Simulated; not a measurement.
# TbCuGe: unfolded bands, part 2 of 2

How much of the parent's band structure survives the superstructure in TbCuGe? Spin–orbit coupling is left out of the bands unless a step names it.

DFT, LDA+U, plane-wave PAW, default files, scalar-relativistic.

So far: The structure; Effective bands.

In doubt: a part-filled 4f shell, where there is one, can sit in one of many states, so energies may not be the lowest and differences between runs may mislead; derivatives with an open 4f shell can jump between states, which bears on forces and vibrations.

### Step 2. Effective bands (continued)

Simulated valence spectra by photon energy, shown to 13 eV, since a deeper line would dwarf them at some energies; the 100 % can be that line's tail at the edge; this run's widths, added to any smearing of the DOS itself: Gaussian 0.35 eV, Lorentzian 0.05 eV plus 0.08 an eV of depth. Intensity against binding energy, zero at the Fermi level; values in % of the maximum within 13 eV:

```tsv
binding energy (eV)	21.2 eV	60 eV	150 eV	1486.7 eV	9251.7 eV
-1	0.820	0.536	0.681	0.602	1.40
0	7.33	1.62	1.62	1.89	5.10
1	52.1	9.01	7.94	10.7	32.8
2	33.2	10.6	10.2	9.05	25.3
3	68.8	65.9	65.8	32.0	31.9
4	50.6	45.7	53.2	38.0	34.2
5	17.5	7.53	8.82	8.60	19.8
6	3.18	2.80	4.34	4.61	6.63
7	2.91	5.26	10.1	11.9	11.5
8	9.78	19.2	38.2	46.7	47.0
9	14.7	25.6	50.7	63.1	77.5
10	2.64	4.09	7.84	10.0	20.4
11	0.913	1.56	3.00	3.69	7.70
12	-	0.924	1.79	2.16	5.72
```

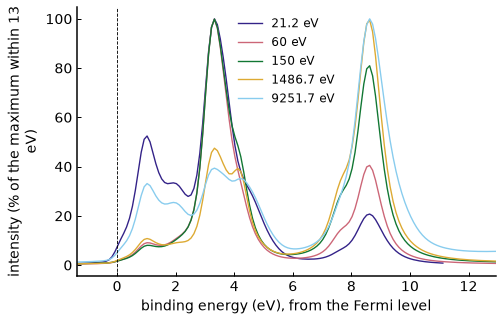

Intensity, plotted against binding energy.

Maxima picked by a test of local sharpness, so broad peaks and shoulders can be missing; peaks within 0.45 eV of a curve's cut are left out. Valence peaks, by row:

```tsv
photon energy (eV)	binding energy (eV)	height (% of the maximum within 13 eV)	main shell	its share (%)
21.2	8.6	20.78	Tb 4f	53.37
21.2	3.35	100	Cu 3d	80.88
21.2	1	52.61	Tb 5d	62.6
60	23.95	22.29	Ge 3d	85.06
60	8.6	40.68	Tb 4f	94.73
60	3.3	100	Cu 3d	97.71
60	1.05	9.137	Cu 3d	72.49
150	24	60.98	Ge 3d	98.61
150	8.6	81.32	Tb 4f	97.85
150	3.3	100	Cu 3d	96.92
150	1.05	8.077	Cu 3d	81.34
1487	23.9	55.99	Ge 3d	78.03
1487	8.6	100	Tb 4f	94.81
1487	4.15	39.32	Tb 4f	64.03
1487	3.35	47.52	Cu 3d	86.2
1487	1	10.8	Tb 5d	32.23
9252	23.3	263.4	Tb 5p	93.31
9252	21.65	267.6	Tb 5p	98.27
9252	8.65	100	Ge 4s	47.86
9252	4.2	35.23	Tb 4f	32.76
9252	3.3	39.41	Cu 3d	49.47
9252	1.95	25.47	Ge 4p	31.64
9252	1.05	33.15	Tb 5d	40.24
```

The intensity has structure finer than the step of the table below, so its rows give means over 2.5 eV, whole bins alone (the curve runs from -25.5 to 1.38 eV). Peaks (eV: height): Ge K-beta valence -1.43: 100.0; Ge K-beta valence, E along x -1.73: 95.1; Ge K-beta valence, E along y -1.73: 95.1; Ge K-beta valence, E along z -1.12: 116; Ge L3-N1 -8.72: 100.0.

Shapes are the site's partial DOS without matrix elements, which overweights lines from ligand s bands. Intensity against emission energy less the core level's binding energy, zero at the Fermi level; means over each step; values in % of the unpolarised maximum:

```tsv
emission energy less the core level's binding energy (eV)	Ge K-beta valence	Ge K-beta valence, E along x	Ge K-beta valence, E along y	Ge K-beta valence, E along z	Ge L3-N1	Cu L-alpha
-22.5	2.10	2.08	2.08	2.14	0.850	0.108
-20.0	1.65	1.65	1.65	1.64	0.830	0.118
-17.5	1.30	1.35	1.35	1.22	1.07	0.149
-15.0	1.62	1.71	1.71	1.45	2.05	0.221
-12.5	2.57	2.75	2.75	2.21	6.19	0.375
-10.0	5.25	5.75	5.75	4.26	49.1	0.966
-7.5	13.0	14.8	14.8	9.53	47.5	2.25
-5.0	51.8	58.3	58.3	38.8	10.6	23.9
-2.5	85.3	85.9	85.9	84.1	11.3	50.0
0.0	55.8	49.2	49.2	68.9	3.44	5.11
```

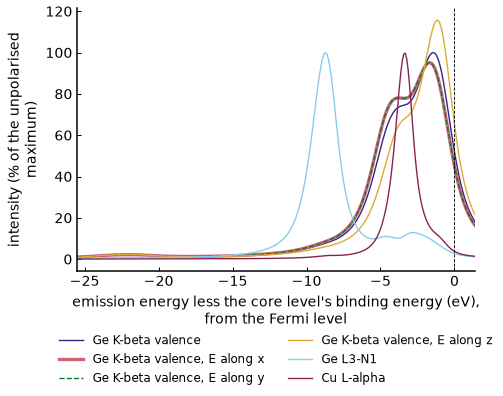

Intensity against emission energy less the core level's binding energy.

Sums over each group's atoms; left-over states aren't shared out by site. Site centres, by row:

```tsv
group	element	shell	occupied states	centre of occupied part (eV)	centre up to the window's top (eV)
Tb1	Tb	6s	1.018	-5.827	-5.293
Tb1	Tb	5p	11.74	-22.47	-22.47
Tb1	Tb	5d	5.261	-3.498	-2.286
Tb1	Tb	4f	16.05	-7.9	-7.859
Ge3	Ge	4s	2.585	-8.119	-8.052
Ge3	Ge	4p	6.22	-2.943	-2.749
Ge3	Ge	3d	19.99	-24	-24
Cu5	Cu	4s	1.198	-5.926	-5.712
Cu5	Cu	3d	19.38	-3.362	-3.326
```

Window up to 1.0 eV. Shell moments, by row:

```tsv
element	shell	occupied states an atom	centre of occupied part (eV)	rms width of occupied part (eV)	centre up to the window's top (eV)	rms width up to the window's top (eV)
Tb	6s	0.509	-5.827	3.608	-5.293	3.882
Tb	5p	5.871	-22.47	0.9327	-22.47	0.9327
Tb	6p*	0.181	-4.154	3.026	-3.323	3.279
Tb	5d	2.631	-3.498	3.28	-2.286	3.309
Tb	4f	8.025	-7.9	1.557	-7.859	1.662
Ge	4s	1.293	-8.119	2.443	-8.052	2.55
Ge	4p	3.11	-2.943	3.129	-2.749	3.142
Ge	3d	9.996	-24	0.4058	-24	0.4674
Cu	4s	0.5989	-5.926	3.983	-5.712	4.084
Cu	4p*	0.08447	-3.339	3.075	-2.142	3.126
Cu	3d	9.688	-3.362	1.009	-3.326	1.071
```

Recipe: projected DOS times atomic cross section and asymmetry factor (unpolarised light, 60° from the beam), occupied states only, Fermi edge at 20 K, a Lorentzian width of 0.05 eV growing by 0.08 eV per eV of binding energy, and a resolution of 0.35 eV. Curves are cut 10 eV under the photon energy, above any shell that the free atom's threshold puts out of reach, or at the lower edge of the window: 11.2 eV at 21.2 eV, 25.6 eV at 60 eV, 25.6 eV at 150 eV, 25.6 eV at 1486.7 eV and 25.6 eV at 9251.7 eV. A star in tables and legends marks shells that hold the states left over by the projection (0.3 % of the filled ones), a stand-in for orbitals that the files don't project on. Matrix elements of the solid and inelastic losses aren't modelled, nor non-dipole terms, which matter above 3 keV.

How the area divides among the shells (%):

```tsv
shell	21.2 eV	60 eV	150 eV	1486.7 eV	9251.7 eV
Tb 5p	0.0	7.4	1.1	16.6	75.3
Tb 5d	36.9	1.8	0.1	2.2	2.6
Tb 4f	7.6	24.3	31.2	37.0	4.9
Ge 4s	0.0	0.5	0.3	1.6	6.6
Ge 4p	13.7	0.3	0.3	1.8	2.2
Ge 3d	0.0	19.7	38.8	28.4	4.8
Cu 3d	41.5	45.8	28.3	11.9	1.7
```

Cross sections used, in Mb an electron:

```tsv
shell	21.2 eV	60 eV	150 eV	1486.7 eV	9251.7 eV
Tb 5p	-	0.26	0.031	0.0018	4.2e-5
Tb 5d	2.5	0.13	0.0035	5.4e-4	3.1e-6
Tb 4f	0.16	0.64	0.60	0.0030	2.0e-6
Ge 4s	0.0022	0.075	0.028	7.4e-4	1.6e-5
Ge 4p	0.73	0.023	0.012	3.6e-4	2.3e-6
Ge 3d	-	0.46	0.63	0.0019	1.7e-6
Cu 3d	0.80	1.0	0.44	8.0e-4	5.7e-7
```

At this lattice the functional leaves a pressure of -5.7 GPa, which narrows the bands against the functional's own equilibrium. At the Fermi level the DOS is 1.07 states/eV a cell, and on the broadened curves Tb 5d holds 61 % of the total there.

### Step 3. What came out

| Item | Value |
| --- | --- |
| least gap of the main run, on its meshes and path | under 0.05 eV or none |
| weight of the stored levels near the edges (6 eV each way at most) held by levels of under half a state | 15 %, in 4.8 levels a point |
| strongest listed peak within 13 eV of the zero, at 1486.7 eV | 8.6 eV binding, mostly Tb 4f |
| strongest listed peak within 13 eV of the zero, at 21.2 eV | 3.4 eV binding, mostly Cu 3d |
| Tb 4f centre of the filled part | -7.90 eV (8.0 states an atom) |

What this shows: In TbCuGe, 38 % of the unfolded weight of the stored levels near the edges (6 eV each way at most) lies in levels of weight 0.8 or more, which follow one band of the small cell, and 15 % in levels under 0.5 (counting the strongest levels, 40 or so a point); close or degenerate levels can share a band's weight without a visible splitting, and the cell has no clear gap on its mesh. At 21.2 eV the valence spectrum has its highest listed peaks within 10.8 eV at 1.0 eV (Tb 5d) and 3.4 eV (Cu 3d). At 1486.7 eV the valence spectrum has its highest listed peaks within 13 eV at 3.4 eV (Cu 3d), 4.2 eV (Tb 4f) and 8.6 eV (Tb 4f). The shell named is the one with most of the intensity, cross sections included, not always the one with most states there. The state is magnetic, reached from one typed start; no other magnetic start was tried. The structure comes from a computed Materials Project entry, not from a measurement. Band theory can't give the multiplets or the screened and unscreened peaks that open f shells show in photoemission, so the f part is a rough guide. Spin–orbit coupling is left out, which matters for the heavy atoms here. The small cell is a construct: the lattice that results if the sites told apart by the superstructure are taken as alike. No such crystal need exist. Point labels of the unfolded spectra are those of the small cell's ideal zone; band tables of other cells use their own zones, and a strained cell shifts the points a little. In an ordered cell, fractional weights come from the new period, which folds the small cell's bands onto each other and mixes them.

Run time: 4.6 min on 4 threads of Arm Neoverse V1, shared host (SCF, states at listed k-points, bands and DOS, LDA+U, spin-polarised, TbCuGe, 6 atoms, k-mesh 12×12×6, cutoff 420 eV, dense mesh 12×12×8).

[Logs are printed without paths, hosts, clocks, repeated set-up lines and the standing remarks that a program may print on its own settings, such as how far it seeks lower states.]

[Hosts, paths, dates, database ids (printed as entryN), source tags and the programs' standing remarks are cut or masked in the printed files.]

[Maps of the electrostatic potential energy from the program leave out the sawtooth potential of an applied field or a dipole correction, so their vacuum need not be flat; work functions include it.]
